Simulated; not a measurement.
**Si: biaxial against axial strain**

The task, for Si: strain the cell in the xy plane and along z independently.

Method: DFT r2SCAN, scalar-relativistic, plane waves, PAW.

## (1) The starting structure

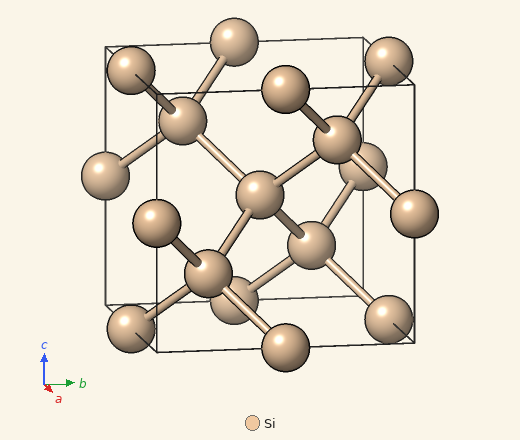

The starting structure, seen slightly off an axis (silicon light orange). The cell drawn here is the conventional one.

Coordinates:

```
CELL_PARAMETERS angstrom
0.00000 2.71547 2.71547
2.71547 0.00000 2.71547
2.71547 2.71547 0.00000
ATOMIC_POSITIONS crystal
Si 0.50000 0.50000 0.50000
Si 0.75000 0.75000 0.75000
```

The cell is taken as given, not relaxed at this level.

## (2) The reference cell

Reference values: F = -1278.1322 eV; pressure 0.72 GPa; largest force 0.000 eV/Å; gap on the mesh 0.77 eV. It was computed beforehand with the settings of the runs below.

## (3) Setting up biaxial against axial strain

The cell is strained by p along both x and y and by q along z, with fractional coordinates fixed.

## (4) At p = -0.080, q = -0.080

Input file input.yaml:

```yaml
crystal:
  lattice:
    - [0.0, 2.4982324, 2.4982324]
    - [2.4982324, 0.0, 2.4982324]
    - [2.4982324, 2.4982324, 0.0]
  atoms:
    - { symbol: Si, position: [0.5, 0.5, 0.5] }
    - { symbol: Si, position: [0.75, 0.75, 0.75] }
basis:
  ecutwfc: 500
kpoints:
  mp_grid: { grid: [10, 10, 10] }
hamiltonian:
  xc: r2scan
scf:
  occupations: { method: gaussian, width: 0.05 }
output:
  forces: true
  stress: true
  eigenvalues: true
```

Launch:

```bash
$ dft run input.yaml --threads 1 --pin off --max-ram 2560MiB --backend cpu --events-out ev --progress --plain --runs-dir out
```

The program printed (excerpt; [...] marks lines left out):

```text
Warning: RAYON_NUM_THREADS=1 ignored (pool sized by the plan → 1); use --threads N
[...]
Pseudopotentials: kind: paw
Pseudopotential: Si, paw, valence charge 4, recommended cutoff 500 eV (meta_gga), Si.paw
Functional definition: r2SCAN
[...]
Crystal: 2 atoms, lattice volume = 31.184 Å³
Basis set: ecut = 500 eV, 749 PW (Γ), exchange–correlation on 108×108×108 points (64 copies of the dense FFT grid, shifted against one another)
Bands: 8, of which v1, the nominal top of the filled ones, is band 4 counted from 1 (3 counted from 0)
Symmetry: 48 space group operations
Space group: Fd-3m (ITA 227), of the structure as read, at distance tolerance 3.1e-5 Å
k-points: 47 of 1000
[...]
SCF converged after 6 iterations
Free energy (F): -1277.162902 eV
[...]
E sigma→0 (E₀):  -1277.162902 eV
Entropy (-TS):   -0.000001 eV (-0.000 meV/atom)
Fermi energy:    9.244918 eV
[...]
--- Forces (eV/Å), atoms counted from 1 ---
  atom   1  Si     0.00000000    -0.00000000     0.00000000
  atom   2  Si    -0.00000000    -0.00000000    -0.00000000
[...]
--- Stress (GPa, compression-positive) ---
       42.042723      -0.000000       0.000000
       -0.000000      42.042723      -0.000000
       -0.000000       0.000000      42.042723
  P = ⅓ Tr σ = 42.0427 GPa (420.427 kbar)
--- Band table (eV; the first three rows and the last of 47) ---
  k-point 0: bands = ["-5.4048", "9.1305", "9.1305", "9.1305", "11.9286", "11.9286", "11.9286", "16.3957"]
[...]
```

It took 1.7 s on 1 thread of AMD EPYC 7R43 (Zen 3), shared host; peak memory 0.41 GiB.

## (5) Point p = -0.080, q = 0.000

Changes to input.yaml since step 4:

```diff
@@ -2,4 +2,4 @@
   lattice:
-    - [0.0, 2.4982324, 2.4982324]
-    - [2.4982324, 0.0, 2.4982324]
+    - [0.0, 2.4982324, 2.71547]
+    - [2.4982324, 0.0, 2.71547]
     - [2.4982324, 2.4982324, 0.0]
```

Launch:

```bash
$ dft run input.yaml --threads 1 --pin off --max-ram 2560MiB --backend cpu --events-out ev --progress --plain --runs-dir out
```

The program printed (excerpt; [...] marks lines left out):

```text
[...]
SCF converged after 6 iterations
Free energy (F): -1277.659005 eV
[...]
E sigma→0 (E₀):  -1277.658908 eV
Entropy (-TS):   -0.000195 eV (-0.097 meV/atom)
Fermi energy:    8.265361 eV
[...]
--- Forces (eV/Å), atoms counted from 1 ---
  atom   1  Si    -0.00000000     0.00000000     0.00000000
  atom   2  Si     0.00000000    -0.00000000     0.00000000
[...]
--- Stress (GPa, compression-positive) ---
       26.827269       0.000000       0.000000
        0.000000      26.827269       0.000000
        0.000000       0.000000      17.153442
  P = ⅓ Tr σ = 23.6027 GPa (236.027 kbar)
--- Band table (eV; the first three rows and the last of 102) ---
  k-point 0: bands = ["-5.7500", "7.5765", "8.3302", "8.3302", "10.8087", "10.8087", "11.0883", "13.9531"]
[...]
```

It took 3.1 s on 1 thread of AMD EPYC 7R43 (Zen 3), shared host; peak memory 0.45 GiB.

## (6) At p = -0.080, q = 0.080

Changes to input.yaml since step 5:

```diff
@@ -2,4 +2,4 @@
   lattice:
-    - [0.0, 2.4982324, 2.71547]
-    - [2.4982324, 0.0, 2.71547]
+    - [0.0, 2.4982324, 2.9327076]
+    - [2.4982324, 0.0, 2.9327076]
     - [2.4982324, 2.4982324, 0.0]
```

Launch:

```bash
$ dft run input.yaml --threads 1 --pin off --max-ram 2560MiB --backend cpu --events-out ev --progress --plain --runs-dir out
```

The program printed (excerpt; [...] marks lines left out):

```text
[...]
SCF converged after 6 iterations
Free energy (F): -1277.764553 eV
[...]
E sigma→0 (E₀):  -1277.764370 eV
Entropy (-TS):   -0.000367 eV (-0.183 meV/atom)
Fermi energy:    7.557425 eV
[...]
--- Forces (eV/Å), atoms counted from 1 ---
  atom   1  Si    -0.00000000     0.00000000     0.00000000
  atom   2  Si     0.00000000    -0.00000000     0.00000000
[...]
--- Stress (GPa, compression-positive) ---
       17.329671       0.000000       0.000000
        0.000000      17.329671       0.000000
        0.000000       0.000000      -4.010092
  P = ⅓ Tr σ = 10.2164 GPa (102.164 kbar)
--- Band table (eV; the first three rows and the last of 102) ---
  k-point 0: bands = ["-6.0259", "6.1780", "7.7177", "7.7177", "9.9008", "9.9008", "10.4562", "11.4614"]
[...]
```

It took 3.7 s on 1 thread of AMD EPYC 7R43 (Zen 3), shared host; peak memory 0.44 GiB.

## (7) Point p = 0.000, q = -0.080

Changes to input.yaml since step 6:

```diff
@@ -2,5 +2,5 @@
   lattice:
-    - [0.0, 2.4982324, 2.9327076]
-    - [2.4982324, 0.0, 2.9327076]
-    - [2.4982324, 2.4982324, 0.0]
+    - [0.0, 2.71547, 2.4982324]
+    - [2.71547, 0.0, 2.4982324]
+    - [2.71547, 2.71547, 0.0]
   atoms:
@@ -20 +20,5 @@
   eigenvalues: true
+  write_density: true
+  write_potential: true
+  elf: true
+  volumetric_format: npy
```

Launch:

```bash
$ dft run input.yaml --threads 1 --pin off --max-ram 2560MiB --backend cpu --events-out ev --progress --plain --runs-dir out
```

The program printed (excerpt; [...] marks lines left out):

```text
[...]
SCF converged after 6 iterations
Free energy (F): -1277.975538 eV
[...]
E sigma→0 (E₀):  -1277.975479 eV
Entropy (-TS):   -0.000117 eV (-0.058 meV/atom)
Fermi energy:    7.173773 eV
[...]
--- Forces (eV/Å), atoms counted from 1 ---
  atom   1  Si     0.00000000    -0.00000000     0.00000000
  atom   2  Si     0.00000000    -0.00000000     0.00000000
[...]
--- Stress (GPa, compression-positive) ---
        7.822226       0.000000       0.000000
        0.000000       7.822226       0.000000
        0.000000       0.000000      15.123541
  P = ⅓ Tr σ = 10.2560 GPa (102.560 kbar)
--- Band table (eV; the first three rows and the last of 102) ---
  k-point 0: bands = ["-6.0731", "6.8908", "6.8908", "7.4818", "9.6730", "10.0002", "10.0002", "12.0244"]
[...]
```

Wall time 4.6 s (1 thread of AMD EPYC 7R43 (Zen 3), shared host); peak memory 0.47 GiB.

Axes a, b and c in the maps are those of this run's conventional cell (a, b, c = 3.840, 3.840, 4.996 Å).

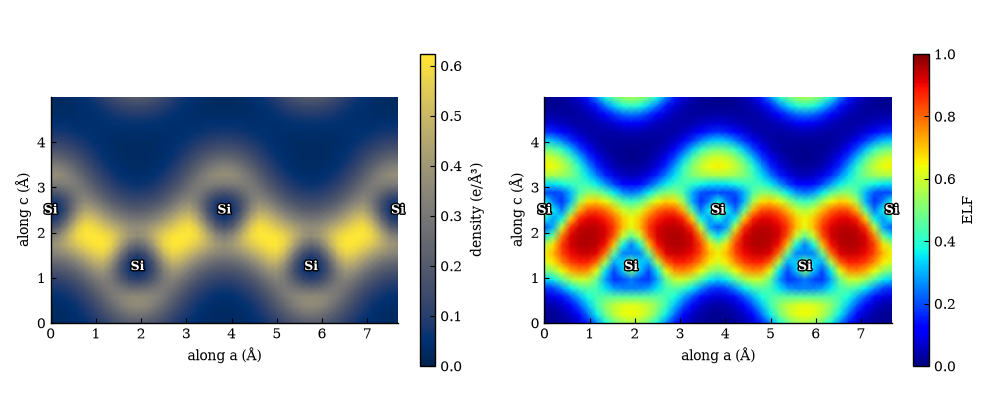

Density (left) and ELF (right) in a lattice plane of the grid's cell (edges 3.84 and 5.00 Å, at 0.000 of the third edge), which holds Si. Only atoms in the plane are labelled. Both are smooth fields of the valence electrons: close to the nuclei they are not physical.

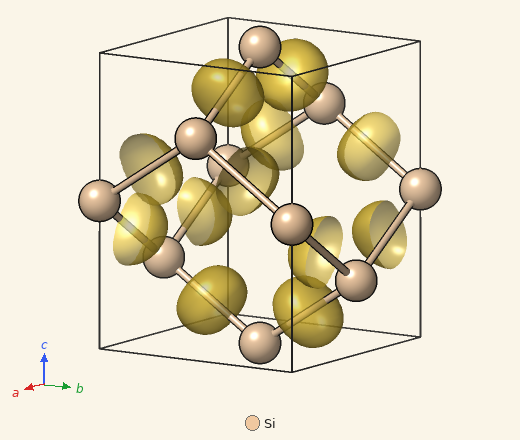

Surface of ELF = 0.85, drawn in one cell.

Maxima of ELF outside the ion cores: 0.96 on the Si–Si line, 1.1 Å from Si.

## (8) p = 0.000, q = 0.080

Changes to input.yaml since step 7:

```diff
@@ -2,4 +2,4 @@
   lattice:
-    - [0.0, 2.71547, 2.4982324]
-    - [2.71547, 0.0, 2.4982324]
+    - [0.0, 2.71547, 2.9327076]
+    - [2.71547, 0.0, 2.9327076]
     - [2.71547, 2.71547, 0.0]
@@ -20,5 +20 @@
   eigenvalues: true
-  write_density: true
-  write_potential: true
-  elf: true
-  volumetric_format: npy
```

Launch:

```bash
$ dft run input.yaml --threads 1 --pin off --max-ram 2560MiB --backend cpu --events-out ev --progress --plain --runs-dir out
```

The program printed (excerpt; [...] marks lines left out):

```text
[...]
SCF converged after 6 iterations
Free energy (F): -1278.017144 eV
[...]
E sigma→0 (E₀):  -1278.017144 eV
Fermi energy:    5.809856 eV
[...]
--- Forces (eV/Å), atoms counted from 1 ---
  atom   1  Si    -0.00000000    -0.00000000     0.00000000
  atom   2  Si     0.00000000    -0.00000000    -0.00000000
[...]
--- Stress (GPa, compression-positive) ---
       -2.952832       0.000000      -0.000000
        0.000000      -2.952832      -0.000000
       -0.000000      -0.000000     -11.837596
  P = ⅓ Tr σ = -5.9144 GPa (-59.144 kbar)
--- Band table (eV; the first three rows and the last of 102) ---
  k-point 0: bands = ["-6.6271", "4.9717", "5.5834", "5.5834", "8.0027", "8.0027", "8.3164", "8.3302"]
[...]
```

It took 3.8 s on 1 thread of AMD EPYC 7R43 (Zen 3), shared host; peak memory 0.5 GiB.

## (9) At p = 0.080, q = -0.080

Changes to input.yaml since step 8:

```diff
@@ -2,5 +2,5 @@
   lattice:
-    - [0.0, 2.71547, 2.9327076]
-    - [2.71547, 0.0, 2.9327076]
-    - [2.71547, 2.71547, 0.0]
+    - [0.0, 2.9327076, 2.4982324]
+    - [2.9327076, 0.0, 2.4982324]
+    - [2.9327076, 2.9327076, 0.0]
   atoms:
@@ -20 +20,5 @@
   eigenvalues: true
+  write_density: true
+  write_potential: true
+  elf: true
+  volumetric_format: npy
```

Launch:

```bash
$ dft run input.yaml --threads 1 --pin off --max-ram 2560MiB --backend cpu --events-out ev --progress --plain --runs-dir out
```

The program printed (excerpt; [...] marks lines left out):

```text
Warning: RAYON_NUM_THREADS=1 ignored (pool sized by the plan → 1); use --threads N
[...]
Pseudopotentials: kind: paw
Pseudopotential: Si, paw, valence charge 4, recommended cutoff 500 eV (meta_gga), Si.paw
Functional definition: r2SCAN
[...]
Crystal: 2 atoms, lattice volume = 42.973 Å³
Basis set: ecut = 500 eV, 1073 PW (Γ), exchange–correlation on 120×120×128 points (64 copies of the dense FFT grid, shifted against one another)
[...]
--- Forces (eV/Å), atoms counted from 1 ---
  atom   1  Si    -0.00000000     0.00000000     0.00000000
  atom   2  Si     0.00000000     0.00000000     0.00000000
[...]
--- Stress (GPa, compression-positive) ---
      -10.097160       0.000000       0.000000
        0.000000     -10.097160      -0.000000
        0.000000      -0.000000       2.179601
  P = ⅓ Tr σ = -6.0049 GPa (-60.049 kbar)
--- Band table (eV; the first three rows and the last of 102) ---
  k-point 0: bands = ["-6.5803", "5.1479", "5.1479", "6.1331", "7.8287", "8.3227", "8.5232", "8.5232"]
[...]
```

Wall time 4.9 s (1 thread of AMD EPYC 7R43 (Zen 3), shared host); peak memory 0.49 GiB.

The maps below are laid out on this run's own conventional cell (a, b, c = 4.147, 4.147, 4.996 Å).

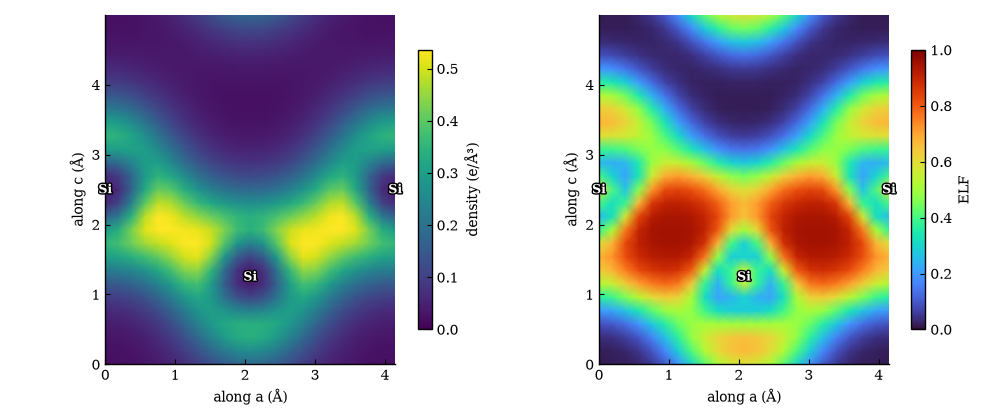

Density (left) and ELF (right) in a lattice plane of the grid's cell (edges 4.15 and 5.00 Å, at 0.000 of the third edge), which holds Si. Only atoms in the plane are labelled. Both are smooth fields of the valence electrons: close to the nuclei they are not physical.

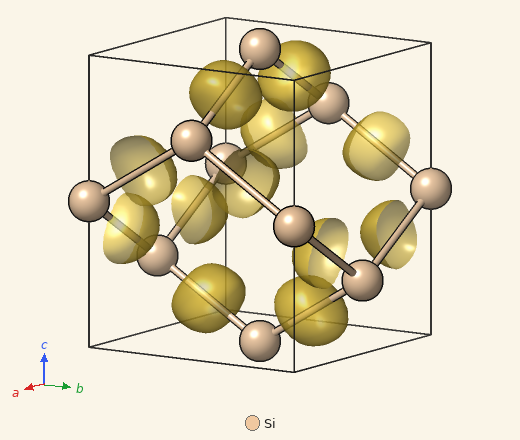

Surface of ELF = 0.85, drawn in one cell.

Outside the cores ELF peaks at 0.95 on the Si–Si line, 1.1 Å from Si.

## (10) At p = 0.080, q = 0.000

Changes to input.yaml since step 9:

```diff
@@ -2,4 +2,4 @@
   lattice:
-    - [0.0, 2.9327076, 2.4982324]
-    - [2.9327076, 0.0, 2.4982324]
+    - [0.0, 2.9327076, 2.71547]
+    - [2.9327076, 0.0, 2.71547]
     - [2.9327076, 2.9327076, 0.0]
@@ -20,5 +20 @@
   eigenvalues: true
-  write_density: true
-  write_potential: true
-  elf: true
-  volumetric_format: npy
```

Launch:

```bash
$ dft run input.yaml --threads 1 --pin off --max-ram 2560MiB --backend cpu --events-out ev --progress --plain --runs-dir out
```

The program printed (excerpt; [...] marks lines left out):

```text
[...]
SCF converged after 6 iterations
Free energy (F): -1277.845124 eV
[...]
E sigma→0 (E₀):  -1277.845124 eV
Entropy (-TS):   -0.000001 eV (-0.000 meV/atom)
Fermi energy:    5.074665 eV
[...]
--- Forces (eV/Å), atoms counted from 1 ---
  atom   1  Si    -0.00000000     0.00000000     0.00000000
  atom   2  Si     0.00000000     0.00000000    -0.00000000
[...]
--- Stress (GPa, compression-positive) ---
      -12.680020       0.000000      -0.000000
        0.000000     -12.680020      -0.000000
       -0.000000      -0.000000      -5.850781
  P = ⅓ Tr σ = -10.4036 GPa (-104.036 kbar)
--- Band table (eV; the first three rows and the last of 102) ---
  k-point 0: bands = ["-6.8648", "4.4801", "4.4801", "4.9736", "6.7555", "7.1037", "7.4409", "7.4409"]
[...]
```

Run time: 4.4 s. Hardware: 1 thread of AMD EPYC 7R43 (Zen 3), shared host; peak memory 0.51 GiB.

## (11) At p = 0.080, q = 0.080

Changes to input.yaml since step 10:

```diff
@@ -2,4 +2,4 @@
   lattice:
-    - [0.0, 2.9327076, 2.71547]
-    - [2.9327076, 0.0, 2.71547]
+    - [0.0, 2.9327076, 2.9327076]
+    - [2.9327076, 0.0, 2.9327076]
     - [2.9327076, 2.9327076, 0.0]
```

Launch:

```bash
$ dft run input.yaml --threads 1 --pin off --max-ram 2560MiB --backend cpu --events-out ev --progress --plain --runs-dir out
```

The program printed (excerpt; [...] marks lines left out):

```text
[...]
SCF converged after 6 iterations
Free energy (F): -1277.619689 eV
[...]
E sigma→0 (E₀):  -1277.619689 eV
Fermi energy:    4.456813 eV
[...]
--- Forces (eV/Å), atoms counted from 1 ---
  atom   1  Si    -0.00000000    -0.00000000     0.00000000
  atom   2  Si    -0.00000000     0.00000000    -0.00000000
[...]
--- Stress (GPa, compression-positive) ---
      -13.255173       0.000000      -0.000000
        0.000000     -13.255173       0.000000
       -0.000000       0.000000     -13.255173
  P = ⅓ Tr σ = -13.2552 GPa (-132.552 kbar)
--- Band table (eV; the first three rows and the last of 47) ---
  k-point 0: bands = ["-7.0964", "3.9509", "3.9509", "3.9509", "5.3097", "6.5625", "6.5625", "6.5625"]
[...]
```

Wall time 2.4 s (1 thread of AMD EPYC 7R43 (Zen 3), shared host); peak memory 0.5 GiB.

(Continued in part 2 of 3.)
